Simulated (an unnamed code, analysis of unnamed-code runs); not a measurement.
# SrAl2S4 (Cccm): V_S (site 1), q = 0

Wanted: the geometry of V_S (site 1) at charge 0 in SrAl2S4 (Cccm), and the states that it brings. We take a cell of 56 host atoms with 1 S taken out.

Program: the unnamed code. Level of theory: plane-wave PAW DFT, PBEsol; relaxation and single points of a defect supercell. Results are calculated unless marked as measured.

## 1. Set-up

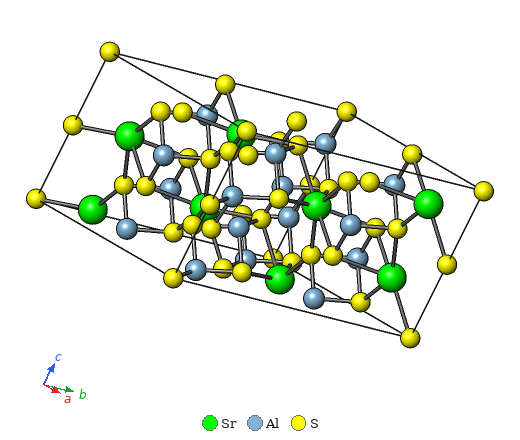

The cell as given, slightly off an axis (strontium green, aluminium light blue, sulfur yellow). Bonds to atoms that aren't drawn are left out. Some periodic images of atoms are drawn too.

The cell holds 55 atoms: 8 Sr, 16 Al and 31 S. Its edges and angles: a = 14.695 Å, b = 11.978 Å, c = 11.937 Å, α = 75.8°, β = 52.2°, γ = 52.0°. It derives from SrAl2S4 (space group Cccm). Nearest the centre at fractional (0.324, 0.676, 0.591): Al13 at 2.25 Å, Al10 at 2.29 Å, Sr6 at 3.07 Å, Sr2 at 3.07 Å, S29 at 3.27 Å, S28 at 3.42 Å, S30 at 3.63 Å, Al12 at 3.71 Å.

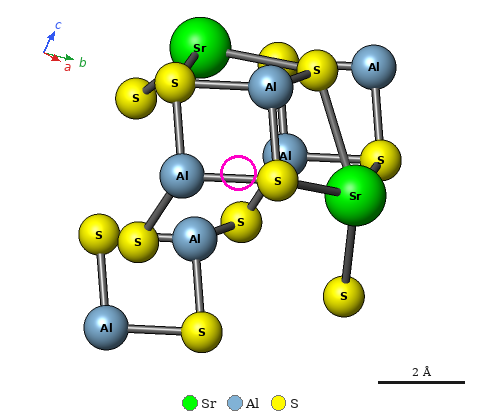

The atoms within 5 Å of the centre. A ring marks the centre wherever it is empty.

Screening for the image-charge correction: ε∞ = (5.15, 4.65, 4.64), ε0 = (9.32, 8.46, 7.92), from a response run on this crystal (DFPT, PBEsol) at that run's own cell.

The cell's shortest repeat is 11.8 Å.

## 2. Relaxing the atoms, PBEsol

Each atom starts 0.05 Å or so off its site in a random direction: a symmetric start keeps its symmetry, and would miss off-centre moves and Jahn–Teller distortions. Forces are taken at the zone centre alone.

q0.relax_smeared/input.yaml reads:

```yaml
crystal:
  lattice:
    - [0.0, 10.36681709, 10.41477452]
    - [5.91708563, 0.0, 10.41477452]
    - [5.91708563, 10.36681709, 0.0]
  atoms:
    - { symbol: Sr, position: [0.375, 0.875, 0.125] }
    - { symbol: Sr, position: [0.375, 0.875, 0.625] }
    - { symbol: Sr, position: [0.875, 0.375, 0.125] }
    - { symbol: Sr, position: [0.875, 0.375, 0.625] }
    - { symbol: Sr, position: [0.125, 0.625, 0.375] }
    - { symbol: Sr, position: [0.125, 0.625, 0.875] }
    - { symbol: Sr, position: [0.625, 0.125, 0.375] }
    - { symbol: Sr, position: [0.625, 0.125, 0.875] }
    - { symbol: Al, position: [0.11860939, 0.88139061, 0.11981368] }
    - { symbol: Al, position: [0.11860939, 0.88139061, 0.61981368] }
    - { symbol: Al, position: [0.61860939, 0.38139061, 0.11981368] }
    - { symbol: Al, position: [0.61860939, 0.38139061, 0.61981368] }
    - { symbol: Al, position: [0.38139061, 0.61860939, 0.38018632] }
    - { symbol: Al, position: [0.38139061, 0.61860939, 0.88018632] }
    - { symbol: Al, position: [0.88139061, 0.11860939, 0.38018632] }
    - { symbol: Al, position: [0.88139061, 0.11860939, 0.88018632] }
    - { symbol: Al, position: [0.36981368, 0.13018632, 0.36860939] }
    - { symbol: Al, position: [0.36981368, 0.13018632, 0.86860939] }
    - { symbol: Al, position: [0.86981368, 0.63018632, 0.36860939] }
    - { symbol: Al, position: [0.86981368, 0.63018632, 0.86860939] }
    - { symbol: Al, position: [0.13018632, 0.36981368, 0.13139061] }
    - { symbol: Al, position: [0.13018632, 0.36981368, 0.63139061] }
    - { symbol: Al, position: [0.63018632, 0.86981368, 0.13139061] }
    - { symbol: Al, position: [0.63018632, 0.86981368, 0.63139061] }
    - { symbol: S, position: [0.32363615, 0.67636385, 0.09106717] }
    - { symbol: S, position: [0.32363615, 0.67636385, 0.59106717] }
    - { symbol: S, position: [0.82363615, 0.17636385, 0.09106717] }
    - { symbol: S, position: [0.82363615, 0.17636385, 0.59106717] }
    - { symbol: S, position: [0.17636385, 0.82363615, 0.40893283] }
    - { symbol: S, position: [0.17636385, 0.82363615, 0.90893283] }
    - { symbol: S, position: [0.67636385, 0.32363615, 0.40893283] }
    - { symbol: S, position: [0.67636385, 0.32363615, 0.90893283] }
    - { symbol: S, position: [0.34106717, 0.15893283, 0.07363615] }
    - { symbol: S, position: [0.34106717, 0.15893283, 0.57363615] }
    - { symbol: S, position: [0.84106717, 0.65893283, 0.07363615] }
    - { symbol: S, position: [0.84106717, 0.65893283, 0.57363615] }
    - { symbol: S, position: [0.15893283, 0.34106717, 0.42636385] }
    - { symbol: S, position: [0.15893283, 0.34106717, 0.92636385] }
    - { symbol: S, position: [0.65893283, 0.84106717, 0.42636385] }
    - { symbol: S, position: [0.65893283, 0.84106717, 0.92636385] }
    - { symbol: S, position: [0.41743096, 0.91743096, 0.33256904] }
    - { symbol: S, position: [0.41743096, 0.91743096, 0.83256904] }
    - { symbol: S, position: [0.91743096, 0.41743096, 0.33256904] }
    - { symbol: S, position: [0.91743096, 0.41743096, 0.83256904] }
    - { symbol: S, position: [0.08256904, 0.08256904, 0.16743096] }
    - { symbol: S, position: [0.08256904, 0.08256904, 0.66743096] }
    - { symbol: S, position: [0.58256904, 0.58256904, 0.16743096] }
    - { symbol: S, position: [0.58256904, 0.58256904, 0.66743096] }
    - { symbol: S, position: [0.08256904, 0.58256904, 0.16743096] }
    - { symbol: S, position: [0.08256904, 0.58256904, 0.66743096] }
    - { symbol: S, position: [0.58256904, 0.08256904, 0.16743096] }
    - { symbol: S, position: [0.58256904, 0.08256904, 0.66743096] }
    - { symbol: S, position: [0.41743096, 0.41743096, 0.33256904] }
    - { symbol: S, position: [0.41743096, 0.41743096, 0.83256904] }
    - { symbol: S, position: [0.91743096, 0.91743096, 0.33256904] }
    - { symbol: S, position: [0.91743096, 0.91743096, 0.83256904] }
  supercell: [1, 1, 1]
  defects: [{ vacancy: 25 }]
basis:
  ecutwfc: 420
  xc_grid: 2
hamiltonian:
  xc: pbesol
kpoints:
  mp_grid: { grid: [1, 1, 1] }
scf:
  occupations: { method: fermi_dirac, width: 0.01 }
  max_iter: 60
output:
  forces: true
  charged_corrections: { epsilon: [5.15, 4.65, 4.64], static_epsilon: [9.32, 8.46, 7.92] }
relax:
  f_tol: 0.01
  max_steps: 80
  random_displacement: { amplitude: 0.05, seed: 2540 }
checkpoint:
  write: "../q0.relax_smeared.run"
  compress: false
  write_wavefunctions: true
  write_every: 100000
```

On the command line:

```
$ dft run input.yaml --threads 4 --pin off --max-ram 7536MiB --backend cpu --events-out ev --progress --plain --runs-dir out
```

Numbers of over 12 decimals in the logs are rounded to 6 here.

Output:

```text
[... repeated set-up lines and file paths are left out, and long positions are rounded to six places ...]
Engine: dft, aarch64-unknown-linux-gnu
Pseudopotentials: kind: paw
Pseudopotential: Sr, paw, valence charge 10, recommended cutoff 420 eV (normal), Sr.paw
Pseudopotential: Al, paw, valence charge 3, recommended cutoff 420 eV (normal), Al.paw
Pseudopotential: S, paw, valence charge 6, recommended cutoff 420 eV (normal), S.paw
Functional definition: PBEsol
  exchange = pbesol_x
  correlation = pbesol_c
Crystal: 55 atoms, lattice volume = 1277.713 Å³
Basis set: ecut = 420 eV, 24919 PW (Γ), exchange–correlation on 200×162×160 points (8 copies of the dense FFT grid, shifted against one another)
Bands: 212, of which v1, the nominal top of the filled ones, is band 157 counted from 1 (156 counted from 0)
Symmetry: 1 space group operations
k-points: 1
Non-local potential: Sr, projectors of the file, l = 0: 3, l = 1: 2, l = 2: 2
Non-local potential: Al, projectors of the file, l = 0: 2, l = 1: 2, l = 2: 1
Non-local potential: S, projectors of the file, l = 0: 2, l = 1: 2, l = 2: 2
PAW form: soft (Blöchl's): semilocal exchange-correlation on the pseudo side does not see the compensation charge
PAW frozen core: Sr, regenerated for the run's functional, and the local potential with it (the file was generated under x = pbe(κ = 0.804, μ = 0.219515), c = pbe(β = 0.066725))
PAW frozen core: Al, regenerated for the run's functional, and the local potential with it (the file was generated under x = pbe(κ = 0.804, μ = 0.219515), c = pbe(β = 0.066725))
PAW frozen core: S, regenerated for the run's functional, and the local potential with it (the file was generated under x = pbe(κ = 0.804, μ = 0.219515), c = pbe(β = 0.066725))
PAW one-centre angular grid: Sr, 110 points (default); XC on 64 Gauss nodes
PAW one-centre angular grid: Al, 110 points (default); XC on 64 Gauss nodes
PAW one-centre angular grid: S, 110 points (default); XC on 64 Gauss nodes
Initial density: superposition of atomic densities (neutral atoms: chi_scale 0, normalization atom), corrected by the library's trained network
Initial wavefunctions: pseudopotential atomic-orbital guess
Functional: x = pbesol(κ = 0.804, μ = 0.123457), c = pbesol(β = 0.046)
SCF iter   1: F=—  HF=-63840.315111 eV  |F-HF|=—  |Δ(HF+E_count)|=         —  Δρ=3.87e-3  dr2=4.19e-1  ethr=1.77e-3  ⟨swp⟩=9.0  Hψ=1139  notcnv=0  defer=38
preconditioner: auto → Resta (q_TF=auto, 2.159 Å⁻¹)  ε∞=3.5  [insulator: Δε(μ)=1.980 eV  Ē_g=11.289 eV  σ=0.010 eV  W_gap=1.00  n_scr=192 (ndim 8)  ℏωp=17.9 eV  f_vac=0.037  D(μ)=0.00/eV (n_scr^D=0)  ε∞_Penn≈3.5]
SCF iter   2: F=—  HF=-63840.208538 eV  |F-HF|=—  |Δ(HF+E_count)|=   1.07e-1  Δρ=1.52e-3  dr2=6.17e-2  ethr=1.34e-4  ⟨swp⟩=3.0  Hψ=314  notcnv=0  defer=51
SCF iter   3: F=—  HF=-63840.197003 eV  |F-HF|=—  |Δ(HF+E_count)|=   1.15e-2  Δρ=5.04e-4  dr2=5.81e-3  ethr=1.97e-5  ⟨swp⟩=3.0  Hψ=247  notcnv=0  defer=51
SCF iter   4: F=—  HF=-63840.196696 eV  |F-HF|=—  |Δ(HF+E_count)|=   3.06e-4  Δρ=1.10e-4  dr2=2.92e-4  ethr=1.85e-6  ⟨swp⟩=3.0  Hψ=252  notcnv=0  defer=51
SCF iter   5: F=—  HF=-63840.197897 eV  |F-HF|=—  |Δ(HF+E_count)|=   1.20e-3  Δρ=3.86e-5  dr2=3.95e-5  ethr=9.30e-8  ⟨swp⟩=2.0  Hψ=358  notcnv=0  defer=51
SCF iter   6: F=—  HF=-63840.197909 eV  |F-HF|=—  |Δ(HF+E_count)|=   1.19e-5  Δρ=1.27e-5  dr2=5.62e-6  ethr=1.26e-8  ⟨swp⟩=2.0  Hψ=259  notcnv=0  defer=51
SCF iter   7: F=-63840.197911 eV  HF=-63840.197911 eV  |F-HF|=8.98e-8  |Δ(HF+E_count)|=   1.76e-6  Δρ=4.74e-6  dr2=6.21e-7  ethr=7.96e-10  ⟨swp⟩=5.0  Hψ=677  notcnv=0
SCF 1 converged in 7 iterations: F = -63840.197911 eV  dr2 = 6.21e-7
  greatest PAW one-centre occupation: 0.986 electrons in one spin orbital (limit 2), on the Sr atom at site 3 (counted from 0), in its partial waves of l = 0
relax step   1: F+E_penalty+E_count = -63840.19791115 eV  Δ(F+E_penalty+E_count) = +0.000e0 eV  max|allowed force component| = 1.456e0 eV/Å  Δτ_max = 0.0000 Å  (7 SCF iters, dr2 threshold 2.50e-6 eV, accepted)
[... the SCF cycles and remarks between the steps are left out from here to the last step ...]
relax step   2: F+E_penalty+E_count = -63841.05127277 eV  Δ(F+E_penalty+E_count) = -8.534e-1 eV  max|allowed force component| = 5.633e-1 eV/Å  Δτ_max = 0.1906 Å  (5 SCF iters, dr2 threshold 1.00e-4 eV, accepted)
relax step   3: F+E_penalty+E_count = -63841.13974837 eV  Δ(F+E_penalty+E_count) = -8.848e-2 eV  max|allowed force component| = 1.566e-1 eV/Å  Δτ_max = 0.1346 Å  (5 SCF iters, dr2 threshold 1.98e-5 eV, accepted)
relax step   4: F+E_penalty+E_count = -63841.08509598 eV  Δ(F+E_penalty+E_count) = +5.465e-2 eV  max|allowed force component| = 5.407e-1 eV/Å  Δτ_max = 0.1416 Å  (7 SCF iters, dr2 threshold 1.90e-6 eV, rejected (line search))
relax step   5: F+E_penalty+E_count = -63841.18759722 eV  Δ(F+E_penalty+E_count) = -4.785e-2 eV  max|allowed force component| = 4.920e-2 eV/Å  Δτ_max = 0.0691 Å  (8 SCF iters, accepted)
relax step   6: F+E_penalty+E_count = -63841.18976314 eV  Δ(F+E_penalty+E_count) = -2.166e-3 eV  max|allowed force component| = 1.489e-2 eV/Å  Δτ_max = 0.0169 Å  (6 SCF iters, dr2 threshold 1.87e-7 eV, accepted)
SCF iter   1: F=—  HF=-63841.188936 eV  |F-HF|=—  |Δ(HF+E_count)|=         —  Δρ=1.50e-4  dr2=4.33e-4  ethr=9.57e-7  ⟨swp⟩=6.0  Hψ=528  notcnv=0  defer=48
SCF iter   2: F=—  HF=-63841.188851 eV  |F-HF|=—  |Δ(HF+E_count)|=   8.51e-5  Δρ=7.49e-5  dr2=8.31e-5  ethr=1.38e-7  ⟨swp⟩=2.0  Hψ=393  notcnv=0  defer=48
SCF iter   3: F=—  HF=-63841.189933 eV  |F-HF|=—  |Δ(HF+E_count)|=   1.08e-3  Δρ=1.65e-5  dr2=3.69e-6  ethr=2.65e-8  ⟨swp⟩=2.0  Hψ=313  notcnv=0  defer=48
SCF iter   4: F=—  HF=-63841.189934 eV  |F-HF|=—  |Δ(HF+E_count)|=   1.46e-7  Δρ=3.45e-6  dr2=2.64e-7  ethr=1.17e-9  ⟨swp⟩=2.0  Hψ=321  notcnv=0  defer=48
SCF iter   5: F=-63841.189934 eV  HF=-63841.189934 eV  |F-HF|=2.48e-8  |Δ(HF+E_count)|=   9.32e-8  Δρ=1.14e-6  dr2=2.55e-8  ethr=3.18e-11  ⟨swp⟩=5.0  Hψ=678  notcnv=0
SCF 7 converged in 5 iterations: F = -63841.189934 eV  dr2 = 2.55e-8
relax step   7: F+E_penalty+E_count = -63841.18993364 eV  Δ(F+E_penalty+E_count) = -1.705e-4 eV  max|allowed force component| = 8.498e-3 eV/Å  Δτ_max = 0.0057 Å  (5 SCF iters, accepted)
NSCF: frozen V_eff on 1 k-points
the band table was solved once a step of the walk had ended and its energy, with any forces and stress, was formed, with the checks that follow a solve (1074 applications of the Hamiltonian). They found nothing against the state; [...]
SCF converged after 5 iterations
Free energy (F): -63841.189934 eV
Harris-Foulkes:  -63841.189934 eV  (|F-HF|=2.48e-8)
Internal energy: -63841.189934 eV  (E = F + TS)
E sigma→0 (E₀):  -63841.189934 eV
Fermi energy:    6.557683 eV
--- Per-component energies (eV) ---
  E_band       = -1020.435851
  E_kinetic    = 5669.561802
  E_local      = -10403.851629  (includes V_loc(G=0)·N_el)
  E_nonlocal   = 2673.139942
  E_hartree    = 3039.086571
  E_xc         = -5001.507507
  E_vxc        = -4490.634921  (∫ρ·V_xc dr)
  E_paw        = -46542.778029  (= ΣΔE_a)
  E_vpaw       = -546.824152  (= ΣTr[D̂ρ^β])
  E_aug_tail   = -0.000000  (compensation charges beyond the density's cutoff)
  E_ewald      = -13278.142516
  E_core_change = 3.301432  (= ΣΔE_core)
  E_smearing   = -0.000000  (= −TS)
  E_closure    = 0.000000  (closes the sum)
  Σ components = -63841.189934   (vs F -63841.189934, Δ=0.00e0)
--- Forces (eV/Å), atoms counted from 1 ---
  atom   1  Sr    -0.00026267    -0.00034192     0.00116874
  atom   2  Sr     0.00207021     0.00098925     0.00211502
  [... 3 atoms left out ...]
  atom   6  Sr     0.00218631    -0.00035719    -0.00289402
  [... 3 atoms left out ...]
  atom  10  Al     0.00314173    -0.00849792    -0.00011409
  [... 1 atom left out ...]
  atom  12  Al    -0.00079511     0.00201088    -0.00007754
  atom  13  Al    -0.00560022    -0.00733636    -0.00015820
  [... 14 atoms left out ...]
  atom  28  S      0.00008341     0.00027154     0.00018091
  atom  29  S     -0.00235899    -0.00192835    -0.00007849
  atom  30  S      0.00136966     0.00084530     0.00005764
  [... 14 atoms left out ...]
  atom  45  S     -0.00302329     0.00238082     0.00081389
  [... 9 atoms left out ...]
  atom  55  S     -0.00263975     0.00235975    -0.00086551
  max |Σ_I F_I| component: 1.81e-5 eV/Å
--- Band table (eV) ---
  k-point 0: bands = ["-29.3486", "-29.3483", "-29.2672", "-29.2669", [... 204 left out ...] "10.4318", "10.4639", "10.4963", "10.5139"]
--- Relaxed structure (7 steps of the walk, 6 accepted, 0 SCFs on fresh bases) ---
  F+E_penalty+E_count = -63841.18993364 eV   max|allowed force component| = 8.498e-3 eV/Å
  atoms:
    - { symbol: Sr, position: [0.373908, 0.872624, 0.126872] }
    - { symbol: Sr, position: [0.372961, 0.880732, 0.625187] }
    [... 3 atoms left out ...]
    - { symbol: Sr, position: [0.119463, 0.627242, 0.878710] }
    [... 3 atoms left out ...]
    - { symbol: Al, position: [0.131368, 0.868830, 0.611612] }
    [... 1 atom left out ...]
    - { symbol: Al, position: [0.621120, 0.379084, 0.615543] }
    - { symbol: Al, position: [0.365906, 0.634291, 0.404349] }
    [... 14 atoms left out ...]
    - { symbol: S, position: [0.167990, 0.832199, 0.405671] }
    - { symbol: S, position: [0.178602, 0.821599, 0.900276] }
    - { symbol: S, position: [0.679298, 0.320896, 0.405236] }
    [... 14 atoms left out ...]
    - { symbol: S, position: [0.086287, 0.076869, 0.665410] }
    [... 9 atoms left out ...]
    - { symbol: S, position: [0.923335, 0.913900, 0.828360] }
```

Run time: 38 s. Hardware: 4 threads of Arm Neoverse V2, shared host; peak memory 1.4 GiB; 2.2 min of CPU time.

Relaxation path:

```csv
step,energy less that of the first step (eV),largest force component (eV/Å)
1,0.0000,1.4561
2,-0.8534,0.5633
3,-0.9418,0.1566
4,-0.8872,0.5407
5,-0.9897,0.0492
6,-0.9919,0.0149
7,-0.9920,0.0085
```

Relaxation step 4 was tried and not accepted.

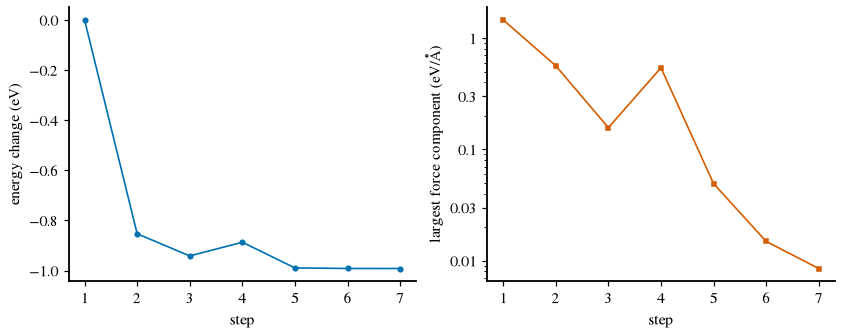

Energy and largest force along the relaxation.

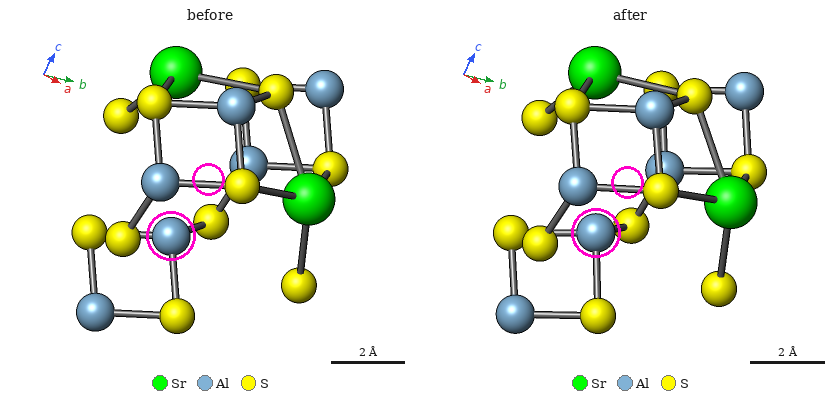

Before and after: the atoms that start within 5 Å of the centre. Al13, which moves most, is ringed if it is among them. A ring with no atom in it marks the empty centre.

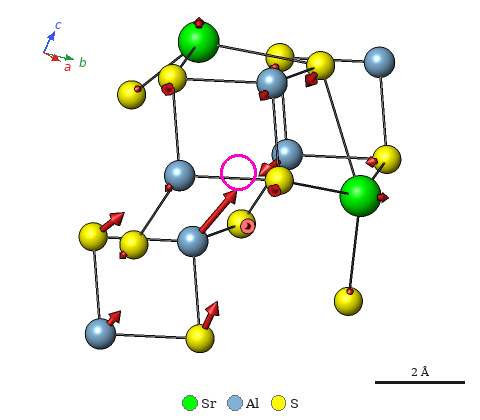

Displacements in the relaxation from the typed sites near the centre, exaggerated, the mean shift taken out; the longest in the cell stands for 0.26 Å. A ring marks the centre wherever it is empty.

The atoms that moved most (Å, from the sites as typed, ahead of the random displacement, the mean shift of all atoms taken out):

```csv
atom,dx,dy,dz,length
Al13,0.236,0.097,0.000,0.256
S52,0.118,0.071,0.033,0.141
S46,0.118,0.071,-0.033,0.141
Al10,-0.122,0.054,0.000,0.134
S28,0.032,-0.114,0.000,0.118
S29,-0.063,-0.060,0.000,0.086
Al11,0.079,0.028,0.000,0.084
S53,-0.033,-0.074,0.002,0.081
```

The largest force component ends at 0.0085 eV/Å, within the tolerance of 0.01 eV/Å. The energy fell by 0.99 eV, counted from the randomly displaced start.

The atoms nearest to the centre after the run:

```csv
atom,distance (Å)
Al13,2.019
Al10,2.181
Sr6,3.114
Sr2,3.118
S29,3.182
S28,3.540
S30,3.655
S55,3.691
S45,3.693
Al12,3.708
```

[end of part 1 of 2]

[Logs are printed without paths, hosts, clocks, repeated set-up lines and the standing remarks that a program may print on its own settings, such as how far it seeks lower states.]

[Hosts, paths, dates, database ids (printed as entryN), source tags and the programs' standing remarks are cut or masked in the printed files.]

[A defect's name tells the site on which it was built; relaxed atoms can leave that site.]

[For some hosts the program warned that the k-mesh of the response run may be too coarse for force constants and the static dielectric constant; such warnings are not shown here.]
